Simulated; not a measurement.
# Which axis? Three views of TlI₃

TlI₃, orthorhombic, space group Pnma (No. 62), a = 10.572 Å, b = 6.492 Å and c = 9.745 Å. Cell and atoms were relaxed with r²SCAN.

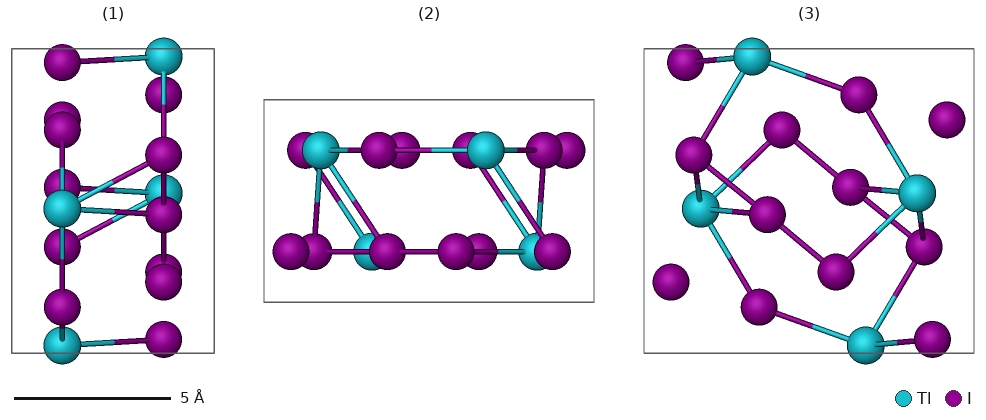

**Panel (1) looks down which axis?** Down a: its outline is spanned by b and c (6.49 by 9.74 Å), which the scale bar confirms.

**Panel (2) looks down which axis?** Down c: its outline is spanned by a and b (10.57 by 6.49 Å), which the scale bar confirms.

**Panel (3) looks down which axis?** Down b: its outline is spanned by a and c (10.57 by 9.74 Å), which the scale bar confirms.

Whether TlI₃ takes this structure at room conditions isn't tested here.

Cost of the run (cell relaxation, r2SCAN, TlI3, 16 atoms, k-mesh 3×4×3, cutoff 500 eV): 4.1 min of wall time on 4 threads of Arm Neoverse V1, shared host.
